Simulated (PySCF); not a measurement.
# C₃H₇NO₂: NMR shifts at several levels of theory

How much do the NMR shifts of C₃H₇NO₂ (`CCC[N+](=O)[O-]`) depend on the level of theory, and what does each level cost?

The runs use PySCF 2.14.0, with density-fitted response routines of our own; the level of theory stands in each step. All values are computed, except where a source is named. Atoms are numbered from 0 throughout.

**Experimental background.**

Pretsch, Buehlmann, Badertscher, Structure Determination of Organic Compounds, 4th ed. (2009) reports, for a solution: 13C shift of C2 against TMS 77.4 ppm; 13C shift of C1 against TMS 21.2 ppm; 13C shift of C0 against TMS 10.8 ppm; 1H shift of H11, H12 against TMS 4.28 ppm; 1H shift of H9, H10 against TMS 2.01 ppm; 1H shift of H6, H7, H8 against TMS 1.03 ppm.

How close the calculation comes is told below.

### Step 1. The molecule as given

13 atoms, charge 0, multiplicity 1; geometry from: GFN2-xTB. The atoms were then displaced at random by about 0.01 Å, so the start is not that level's minimum.

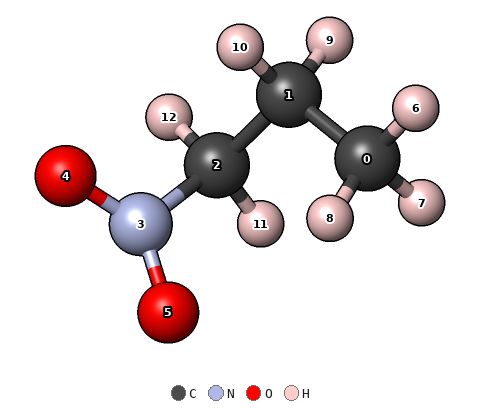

As it starts; carbon dark grey, nitrogen light blue, oxygen red, hydrogen pink, atoms numbered; sticks join atoms by distance.

### Step 2. Geometry optimisation at PBE0-D3(BJ)/def2-SVP

The job: settings as JSON, then the geometry in Å.

```
{"job": {"xc": "PBE0", "basis": "def2-SVP", "d3": "d3bj", "grid": 1, "shake": 0.01, "kind": "geom"}, "charge": 0, "multiplicity": 1}
C     -1.418140     0.436510     0.189920
C     -0.508480    -0.737150     0.052610
C      0.796780    -0.360090    -0.638470
N      1.638490     0.476900     0.289400
O      2.248220    -0.107970     1.124120
O      1.524770     1.677590     0.166270
H     -2.324920     0.175070     0.730710
H     -1.718740     0.830430    -0.801000
H     -0.962180     1.284570     0.739790
H     -0.986510    -1.515230    -0.527040
H     -0.288780    -1.152110     1.048300
H      0.635220     0.219990    -1.529860
H      1.370060    -1.245400    -0.855070
```

On the command line:

```
> OMP_NUM_THREADS=1 python probes_run.py task.json out
```

This one command runs all jobs of the session in turn.

What it wrote:

```text
step   0  E = -323.04848621  max force = 0.032442
step   1  E = -323.05202192  max force = 0.008297
step   2  E = -323.05219392  max force = 0.005182
step   3  E = -323.05226328  max force = 0.003171
step   4  E = -323.05231451  max force = 0.004841
step   5  E = -323.05238163  max force = 0.002522
step   6  E = -323.05244224  max force = 0.001721
step   7  E = -323.05251013  max force = 0.000429
step   8  E = -323.05253868  max force = 0.000668
step   9  E = -323.05258744  max force = 0.002434
step  10  E = -323.05253324  max force = 0.005192
step  11  E = -323.05270825  max force = 0.003990
step  12  E = -323.05281954  max force = 0.002229
step  13  E = -323.05292999  max force = 0.000631
step  14  E = -323.05294982  max force = 0.000821
step  15  E = -323.05297551  max force = 0.000556
step  16  E = -323.05298230  max force = 0.000258
optimisation converged
```

It took 71 s on 1 thread of AMD EPYC 7B13, shared host; peak memory 0.53 GiB.

Along the way: (the energy doesn't fall at every step)

| step | energy from step 0 (eV) | largest force component (eV/Å) |
| --- | --- | --- |
| 0 | 0.0000 | 1.6682 |
| 1 | -0.0962 | 0.4266 |
| 2 | -0.1009 | 0.2665 |
| 3 | -0.1028 | 0.1631 |
| 4 | -0.1042 | 0.2489 |
| 5 | -0.1060 | 0.1297 |
| 6 | -0.1076 | 0.0885 |
| 7 | -0.1095 | 0.0221 |
| 8 | -0.1103 | 0.0343 |
| 9 | -0.1116 | 0.1252 |
| 10 | -0.1101 | 0.2670 |
| 11 | -0.1149 | 0.2052 |
| 12 | -0.1179 | 0.1146 |
| 13 | -0.1209 | 0.0324 |
| 14 | -0.1215 | 0.0422 |
| 15 | -0.1222 | 0.0286 |
| 16 | -0.1223 | 0.0133 |

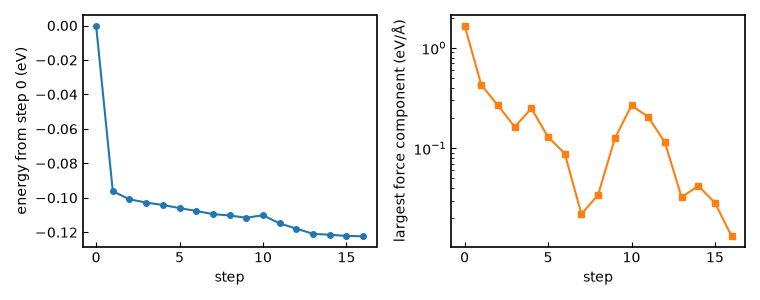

Energy and largest force along the relaxation.

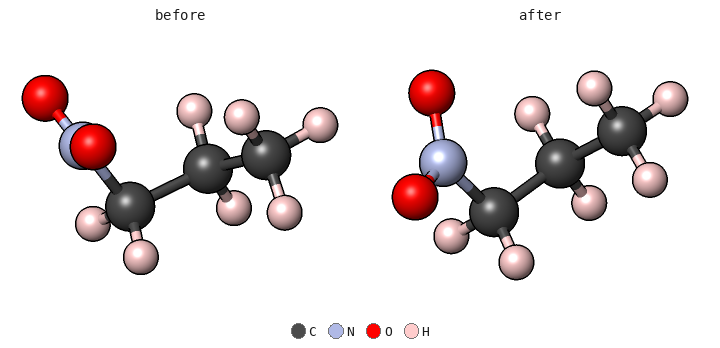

The geometry before (left) and after (right).

Distances of close pairs at the start and the end, largest changes first:

| bond | before (Å) | after (Å) | change (Å) |
| --- | --- | --- | --- |
| C0–C1 | 1.491 | 1.520 | +0.029 |
| C2–H12 | 1.077 | 1.101 | +0.024 |
| C2–H11 | 1.076 | 1.098 | +0.022 |
| N3–O4 | 1.188 | 1.209 | +0.021 |
| C1–H9 | 1.082 | 1.103 | +0.021 |
| C1–C2 | 1.524 | 1.512 | -0.012 |
| C0–H6 | 1.088 | 1.100 | +0.012 |
| C0–H8 | 1.109 | 1.101 | -0.008 |

The next job starts from the end point, and lists it.

| at the end point | value |
| --- | --- |
| point group (found at 0.08 Å tolerance) | C1 |
| rotational constants (GHz, main isotopes) | 6.651, 2.427, 2.276 |
| dipole moment (D) | 3.56 |

### Step 3. Shielding tensors: PBE0/cc-pVDZ

The job: settings as JSON, then the geometry in Å.

```
{"job": {"kind": "nmr", "xc": "PBE0", "basis": "cc-pVDZ", "pop": true}, "charge": 0, "multiplicity": 1}
C     -1.392705     0.283732     0.560593
C     -0.421603    -0.790801     0.099060
C      0.691813    -0.267158    -0.779513
N      1.597939     0.688079    -0.056261
O      1.792097     0.491221     1.120868
O      2.098052     1.567601    -0.715434
H     -2.211458    -0.154137     1.149626
H     -1.841774     0.816774    -0.292548
H     -0.887968     1.024804     1.198781
H     -0.951667    -1.564176    -0.481052
H      0.028775    -1.297856     0.965591
H      0.336044     0.283268    -1.659903
H      1.359642    -1.073278    -1.120137
```

Level: GIAO PBE0/cc-pVDZ NMR shielding, non-relativistic, gas phase.

What it wrote:

```text
coarse grid: 10832 points
cycle   1  E = -323.0527793284  dE =  1.086e+00  |g| = 1.149e+00  |ddm| = 6.333e+00
cycle   2  E = -322.5758870459  dE =  4.769e-01  |g| = 2.043e+00  |ddm| = 3.500e+00
cycle   3  E = -323.2953534472  dE = -7.195e-01  |g| = 1.014e-01  |ddm| = 2.298e+00
cycle   4  E = -323.2969606247  dE = -1.607e-03  |g| = 6.343e-02  |ddm| = 2.754e-01
cycle   5  E = -323.2979249087  dE = -9.643e-04  |g| = 9.841e-03  |ddm| = 1.070e-01
cycle   6  E = -323.2979455145  dE = -2.061e-05  |g| = 2.709e-03  |ddm| = 1.734e-02
cycle   7  E = -323.2979465224  dE = -1.008e-06  |g| = 1.523e-03  |ddm| = 4.410e-03
final grid: 104640 points
cycle   8  E = -323.3064214062  dE = -7.381e-06  |g| = 1.235e-02  |ddm| = 5.336e-02
cycle   9  E = -323.3063618807  dE =  5.953e-05  |g| = 2.177e-02  |ddm| = 4.095e-02
cycle  10  E = -323.3064499865  dE = -8.811e-05  |g| = 3.496e-03  |ddm| = 2.558e-02
cycle  11  E = -323.3064524183  dE = -2.432e-06  |g| = 8.623e-04  |ddm| = 4.603e-03
cycle  12  E = -323.3064525619  dE = -1.436e-07  |g| = 1.397e-04  |ddm| = 1.090e-03
cycle  13  E = -323.3064525657  dE = -3.804e-09  |g| = 2.603e-05  |ddm| = 1.950e-04
cycle  14  E = -323.3064525658  dE = -1.455e-10  |g| = 9.136e-06  |ddm| = 4.646e-05
converged SCF energy = -323.3064525658

GIAO shielding tensors (ppm)
atom      isotropic    diamagn.    paramagn.     s11        s22        s33       span
  0 C      183.910     245.541     -61.632    170.847    183.098    197.784     26.937
  1 C      174.445     245.927     -71.482    167.981    173.322    182.032     14.052
  2 C      122.269     248.475    -126.205     82.159    115.452    169.197     87.038
  3 N     -119.440     311.321    -430.761   -248.146   -179.682     69.507    317.653
  4 O     -265.722     399.039    -664.761   -631.659   -384.871    219.365    851.024
  5 O     -298.678     396.455    -695.133   -664.642   -391.991    160.600    825.242
  6 H       30.308      28.483       1.825     26.111     27.734     37.080     10.968
  7 H       30.691      30.204       0.486     26.693     28.550     36.829     10.137
  8 H       30.292      30.724      -0.432     26.044     29.609     35.223      9.179
  9 H       30.026      29.758       0.268     25.705     28.365     36.007     10.302
 10 H       29.058      30.526      -1.467     25.534     26.815     34.827      9.293
 11 H       27.517      31.230      -3.713     24.381     27.460     30.710      6.328
 12 H       27.343      29.052      -1.709     24.668     26.567     30.794      6.126
```

Run time: 9 s. Hardware: 1 thread of AMD EPYC 7B13, shared host; peak memory 0.68 GiB.

Shifts follow as δ = σ(reference) − σ, with reference shieldings (ppm) from runs at the same level and on the same kind of geometry: 1H TMS 31.29, 13C TMS 196.8, 15N NH3 273.1, 17O H2O 343.3. The references are single molecules in the gas phase, so shifts against H2O, NH3, PH3, H3PO4 or CFCl3 are not on the usual liquid scales and can be off by tens of ppm. Atoms listed in one row are averaged.

| atoms | environment | σ (ppm) | δ (ppm) | measured |
| --- | --- | --- | --- | --- |
| C2 | sp3 CH2 bonded to N | 122.3 | 74.5 | 77.4 |
| C1 | sp3 CH2 | 174.4 | 22.3 | 21.2 |
| C0 | methyl carbon | 183.9 | 12.8 | 10.8 |
| H11, H12 | hydrogen on an sp3 CH2 bonded to N | 27.43 | 3.86 | 4.28 |
| H9, H10 | hydrogen on an sp3 CH2 | 29.54 | 1.75 | 2.01 |
| H6, H7, H8 | hydrogen on a methyl carbon | 30.43 | 0.86 | 1.03 |
| N3 | nitro nitrogen | -119.4 | 392.6 | – |
| O4, O5 | oxygen bonded to N | -282.2 | 625.5 | – |

Sources of the measured values: solution, not stated per compound (mostly CDCl3 or CCl4); Pretsch, Buehlmann, Badertscher, Structure Determination of Organic Compounds, 4th ed. (2009), against TMS.

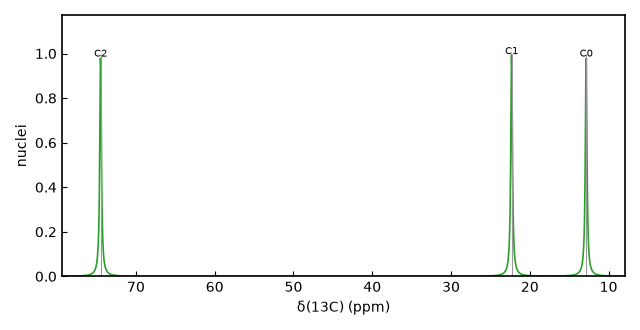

13C lines at the computed shifts, without couplings. Lines are broadened to a width of 0.25 ppm (Lorentzian).

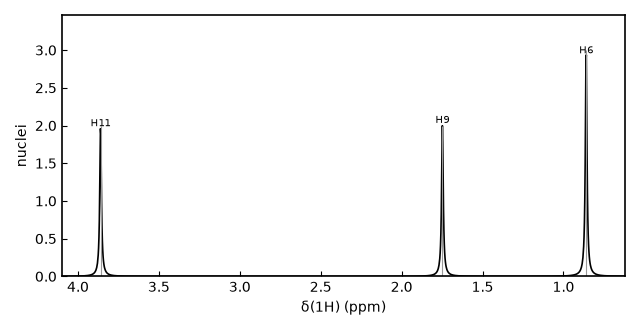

1H lines at the computed shifts, without couplings. Lines are broadened to a width of 0.01 ppm (Lorentzian).

Charges from the same density, by scheme (e):

| atoms | Mulliken | IAO | Hirshfeld | ESP fit |
| --- | --- | --- | --- | --- |
| C0 | -0.09 | -0.42 | -0.11 | -0.33 |
| C1 | -0.13 | -0.26 | -0.06 | 0.17 |
| C2 | 0.07 | -0.21 | -0.02 | -0.25 |
| N3 | 0.22 | 0.57 | 0.26 | 0.76 |
| O4, O5 | -0.25 | -0.38 | -0.19 | -0.42 |

ESP fit charges:

C0 -0.33; C1 0.17; C2 -0.25; N3 0.76; O4 -0.41; O5 -0.43; H6 0.09; H7 0.09; H8 0.10; H9 0.01; H10 0.01; H11 0.10; H12 0.10

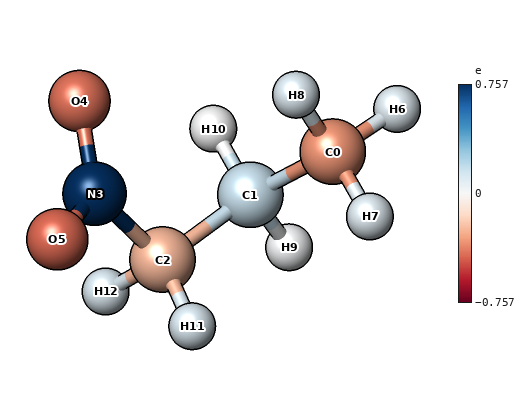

ESP fit charges, as colours on the atoms.

Mayer bond orders: C0–C1 1.09, C1–C2 1.07, C2–N3 0.84, N3–O4 1.63, N3–O5 1.64.

### Step 4. Nuclear shieldings: PBE0/cc-pVTZ

Settings changed since step 3:

```diff
@@ -1,2 +1,2 @@
-{"job": {"kind": "nmr", "xc": "PBE0", "basis": "cc-pVDZ", "pop": true}, "charge": 0, "multiplicity": 1}
+{"job": {"kind": "nmr", "xc": "PBE0", "basis": "cc-pVTZ", "pop": true}, "charge": 0, "multiplicity": 1}
 C     -1.392705     0.283732     0.560593
```

With the program's defaults for keys left out, this is: GIAO PBE0/cc-pVTZ NMR shielding, non-relativistic, gas phase.

What it wrote:

```text
coarse grid: 10832 points
cycle   1  E = -323.1771724975  dE =  1.032e+00  |g| = 1.152e+00  |ddm| = 6.911e+00
cycle   2  E = -322.6879471361  dE =  4.892e-01  |g| = 2.129e+00  |ddm| = 3.345e+00
cycle   3  E = -323.4103618270  dE = -7.224e-01  |g| = 1.143e-01  |ddm| = 2.175e+00
cycle   4  E = -323.4119721208  dE = -1.610e-03  |g| = 7.808e-02  |ddm| = 2.922e-01
cycle   5  E = -323.4131890748  dE = -1.217e-03  |g| = 2.794e-02  |ddm| = 1.208e-01
cycle   6  E = -323.4133117755  dE = -1.227e-04  |g| = 1.044e-02  |ddm| = 3.785e-02
cycle   7  E = -323.4133319876  dE = -2.021e-05  |g| = 1.736e-03  |ddm| = 1.271e-02
cycle   8  E = -323.4133325604  dE = -5.728e-07  |g| = 4.111e-04  |ddm| = 2.980e-03
final grid: 104640 points
cycle   9  E = -323.4013940675  dE = -5.607e-05  |g| = 1.313e-02  |ddm| = 1.090e-01
cycle  10  E = -323.4013404937  dE =  5.357e-05  |g| = 2.198e-02  |ddm| = 4.054e-02
cycle  11  E = -323.4014241124  dE = -8.362e-05  |g| = 1.966e-03  |ddm| = 2.418e-02
cycle  12  E = -323.4014248494  dE = -7.370e-07  |g| = 3.794e-04  |ddm| = 2.863e-03
cycle  13  E = -323.4014248616  dE = -1.217e-08  |g| = 3.197e-04  |ddm| = 7.217e-04
cycle  14  E = -323.4014248797  dE = -1.808e-08  |g| = 6.748e-05  |ddm| = 3.916e-04
cycle  15  E = -323.4014248806  dE = -8.806e-10  |g| = 1.264e-05  |ddm| = 8.321e-05
converged SCF energy = -323.4014248806

GIAO shielding tensors (ppm)
atom      isotropic    diamagn.    paramagn.     s11        s22        s33       span
  0 C      175.428     243.095     -67.667    161.720    174.346    190.218     28.497
  1 C      165.272     243.202     -77.930    159.087    163.981    172.748     13.661
  2 C      111.171     244.463    -133.292     72.333    102.595    158.585     86.251
  3 N     -140.451     302.922    -443.373   -271.649   -208.712     59.008    330.657
  4 O     -293.530     402.222    -695.752   -670.787   -411.858    202.055    872.842
  5 O     -324.455     399.900    -724.355   -699.042   -416.532    142.210    841.252
  6 H       30.238      29.346       0.892     25.984     27.599     37.133     11.149
  7 H       30.675      29.990       0.685     26.709     28.405     36.910     10.202
  8 H       30.244      30.120       0.124     25.997     29.511     35.224      9.227
  9 H       29.885      30.013      -0.128     25.393     28.332     35.929     10.536
 10 H       28.833      30.446      -1.613     25.251     26.719     34.530      9.279
 11 H       27.247      30.695      -3.447     24.124     27.200     30.418      6.294
 12 H       27.171      29.209      -2.039     24.425     26.339     30.747      6.322
```

Run time: 29 s. Hardware: 1 thread of AMD EPYC 7B13, shared host; peak memory 1.1 GiB.

In short: δ C2 76.1, C1 22.0, C0 11.9, N3 407.2, H11 4.08, H9 1.93 ppm (means over like atoms).

### Step 5. Nuclear shieldings: PBE0/aug-cc-pVDZ

Settings changed since step 4:

```diff
@@ -1,2 +1,2 @@
-{"job": {"kind": "nmr", "xc": "PBE0", "basis": "cc-pVTZ", "pop": true}, "charge": 0, "multiplicity": 1}
+{"job": {"kind": "nmr", "xc": "PBE0", "basis": "aug-cc-pVDZ", "pop": true}, "charge": 0, "multiplicity": 1}
 C     -1.392705     0.283732     0.560593
```

Level: GIAO PBE0/aug-cc-pVDZ NMR shielding, non-relativistic, gas phase.

What it wrote:

```text
coarse grid: 10832 points
cycle   1  E = -323.0968917026  dE =  1.061e+00  |g| = 1.103e+00  |ddm| = 7.661e+00
cycle   2  E = -322.6313135924  dE =  4.656e-01  |g| = 2.007e+00  |ddm| = 3.589e+00
cycle   3  E = -323.3224303070  dE = -6.911e-01  |g| = 1.009e-01  |ddm| = 2.326e+00
cycle   4  E = -323.3236832894  dE = -1.253e-03  |g| = 7.511e-02  |ddm| = 3.288e-01
cycle   5  E = -323.3247572190  dE = -1.074e-03  |g| = 3.431e-02  |ddm| = 1.427e-01
cycle   6  E = -323.3249777567  dE = -2.205e-04  |g| = 7.214e-03  |ddm| = 4.347e-02
cycle   7  E = -323.3249881729  dE = -1.042e-05  |g| = 1.430e-03  |ddm| = 1.093e-02
cycle   8  E = -323.3249885846  dE = -4.117e-07  |g| = 3.542e-04  |ddm| = 2.660e-03
final grid: 104640 points
cycle   9  E = -323.3336031584  dE = -1.935e-05  |g| = 1.154e-02  |ddm| = 1.626e-01
cycle  10  E = -323.3335578710  dE =  4.529e-05  |g| = 1.954e-02  |ddm| = 4.531e-02
cycle  11  E = -323.3336295954  dE = -7.172e-05  |g| = 1.811e-03  |ddm| = 2.444e-02
cycle  12  E = -323.3336302718  dE = -6.764e-07  |g| = 4.586e-04  |ddm| = 3.255e-03
cycle  13  E = -323.3336302942  dE = -2.236e-08  |g| = 3.167e-04  |ddm| = 8.026e-04
cycle  14  E = -323.3336303138  dE = -1.960e-08  |g| = 3.763e-05  |ddm| = 4.011e-04
cycle  15  E = -323.3336303141  dE = -3.081e-10  |g| = 1.018e-05  |ddm| = 8.576e-05
converged SCF energy = -323.3336303141

GIAO shielding tensors (ppm)
atom      isotropic    diamagn.    paramagn.     s11        s22        s33       span
  0 C      183.630     208.977     -25.347    170.646    182.801    197.443     26.797
  1 C      172.476     206.854     -34.378    166.046    171.927    179.455     13.409
  2 C      121.766     210.220     -88.453     82.523    114.318    168.458     85.935
  3 N     -115.498     298.307    -413.806   -237.790   -186.648     77.944    315.734
  4 O     -259.176     389.943    -649.119   -610.225   -369.762    202.457    812.681
  5 O     -283.806     393.956    -677.762   -630.549   -368.106    147.237    777.787
  6 H       30.271      26.404       3.867     26.054     27.685     37.073     11.019
  7 H       30.716      25.334       5.383     26.815     28.488     36.847     10.032
  8 H       30.321      25.064       5.257     26.167     29.582     35.213      9.046
  9 H       29.881      24.892       4.989     25.394     28.381     35.868     10.475
 10 H       28.872      24.404       4.468     25.324     26.829     34.464      9.140
 11 H       27.154      26.697       0.458     24.050     27.183     30.231      6.181
 12 H       27.137      25.082       2.055     24.330     26.322     30.760      6.431
```

It took 18 s on 1 thread of AMD EPYC 7B13, shared host; peak memory 1 GiB.

Key values: δ C2 73.3, C1 22.6, C0 11.5, N3 385.3, H11 4.25, H9 2.02 ppm (means over like atoms).

### Step 6. Shielding tensors: PBE0/IGLO-III

Settings changed since step 5:

```diff
@@ -1,2 +1,2 @@
-{"job": {"kind": "nmr", "xc": "PBE0", "basis": "aug-cc-pVDZ", "pop": true}, "charge": 0, "multiplicity": 1}
+{"job": {"kind": "nmr", "xc": "PBE0", "basis": "IGLO-III", "pop": true}, "charge": 0, "multiplicity": 1}
 C     -1.392705     0.283732     0.560593
```

With the program's defaults for keys left out, this is: GIAO PBE0/IGLO-III NMR shielding, non-relativistic, gas phase.

What it wrote:

```text
coarse grid: 10832 points
cycle   1  E = -323.1769914219  dE =  1.041e+00  |g| = 1.160e+00  |ddm| = 2.321e+00
cycle   2  E = -322.6716092996  dE =  5.054e-01  |g| = 2.157e+00  |ddm| = 1.259e+00
cycle   3  E = -323.4132565133  dE = -7.416e-01  |g| = 1.141e-01  |ddm| = 7.901e-01
cycle   4  E = -323.4146714452  dE = -1.415e-03  |g| = 8.409e-02  |ddm| = 9.941e-02
cycle   5  E = -323.4160002795  dE = -1.329e-03  |g| = 3.530e-02  |ddm| = 4.690e-02
cycle   6  E = -323.4162113163  dE = -2.110e-04  |g| = 9.549e-03  |ddm| = 1.713e-02
cycle   7  E = -323.4162283301  dE = -1.701e-05  |g| = 1.649e-03  |ddm| = 4.511e-03
cycle   8  E = -323.4162288479  dE = -5.179e-07  |g| = 4.398e-04  |ddm| = 1.393e-03
final grid: 104640 points
cycle   9  E = -323.4183415266  dE = -7.611e-05  |g| = 1.190e-02  |ddm| = 6.730e-02
cycle  10  E = -323.4182978304  dE =  4.370e-05  |g| = 1.982e-02  |ddm| = 1.361e-02
cycle  11  E = -323.4183661183  dE = -6.829e-05  |g| = 1.889e-03  |ddm| = 7.770e-03
cycle  12  E = -323.4183667631  dE = -6.448e-07  |g| = 4.870e-04  |ddm| = 9.477e-04
cycle  13  E = -323.4183667825  dE = -1.943e-08  |g| = 4.083e-04  |ddm| = 3.700e-04
cycle  14  E = -323.4183668126  dE = -3.003e-08  |g| = 6.571e-05  |ddm| = 1.870e-04
cycle  15  E = -323.4183668134  dE = -8.320e-10  |g| = 1.240e-05  |ddm| = 3.664e-05
converged SCF energy = -323.4183668134

GIAO shielding tensors (ppm)
atom      isotropic    diamagn.    paramagn.     s11        s22        s33       span
  0 C      171.728     248.422     -76.694    157.673    170.591    186.918     29.246
  1 C      160.926     247.800     -86.874    154.365    159.746    168.667     14.302
  2 C      104.797     253.833    -149.036     64.425     95.573    154.392     89.967
  3 N     -154.249     315.015    -469.265   -286.738   -228.428     52.419    339.157
  4 O     -315.418     395.413    -710.830   -698.016   -433.731    185.494    883.510
  5 O     -342.204     392.083    -734.287   -721.515   -431.935    126.837    848.351
  6 H       30.319      28.440       1.879     26.041     27.739     37.178     11.137
  7 H       30.743      30.512       0.232     26.767     28.499     36.965     10.198
  8 H       30.337      30.957      -0.621     26.078     29.612     35.321      9.243
  9 H       29.936      29.765       0.172     25.404     28.438     35.967     10.563
 10 H       28.876      30.629      -1.753     25.254     26.850     34.525      9.271
 11 H       27.218      31.728      -4.511     24.100     27.221     30.332      6.232
 12 H       27.168      29.413      -2.245     24.360     26.360     30.785      6.425
```

Wall time 27 s (1 thread of AMD EPYC 7B13, shared host); peak memory 1.1 GiB.

In short: δ C2 79.0, C1 22.8, C0 12.0, N3 414.8, H11 4.18, H9 1.97 ppm (means over like atoms).

[end of part 1 of 2]
